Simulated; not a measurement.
# Zone-centre vibrations of BeSe

BeSe in the cubic space group F4̄3m, with a = 5.083 Å. Zone-centre modes computed with LDA from force constants that density-functional perturbation theory gave on 4 × 4 × 4 wavevectors (a plane-wave cutoff of 420 eV and 8 × 8 × 8 k-points), at the computed lattice constants. Each line is drawn with a width of 6 cm⁻¹, chosen for the plot; the lines are those of transverse modes, and the longitudinal ones of polar modes lie higher.

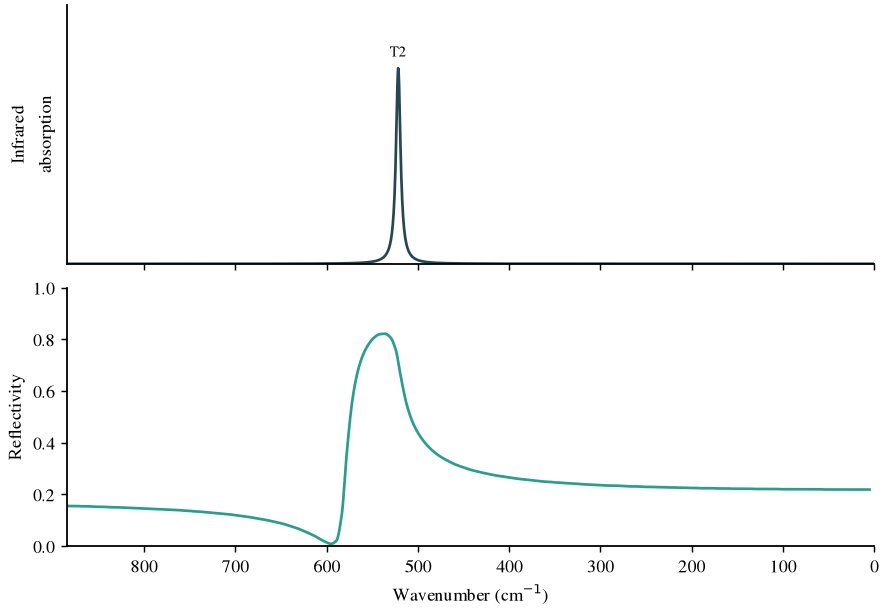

With two atoms in the primitive cell there are 3 optical modes. The two transverse ones lie at 521.4 cm⁻¹; the longitudinal one is lifted by its electric field. The vibrations raise the dielectric constant from 6.11 (electrons alone) to 7.62. By the Lyddane–Sachs–Teller relation the longitudinal partner of the single infrared mode then lies at 582 cm⁻¹. More than 80 % of the light is reflected from about 530 to 550 cm⁻¹: the reststrahlen band. The reflectivity treats each mode as an oscillator whose damping is assumed to be 2 % of its frequency.

The run (DFPT phonons, LDA, BeSe, 2 atoms, k-mesh 8×8×8, cutoff 420 eV, q-mesh 4×4×4) took 2.2 min on 2 threads of Arm Neoverse V1, shared host.
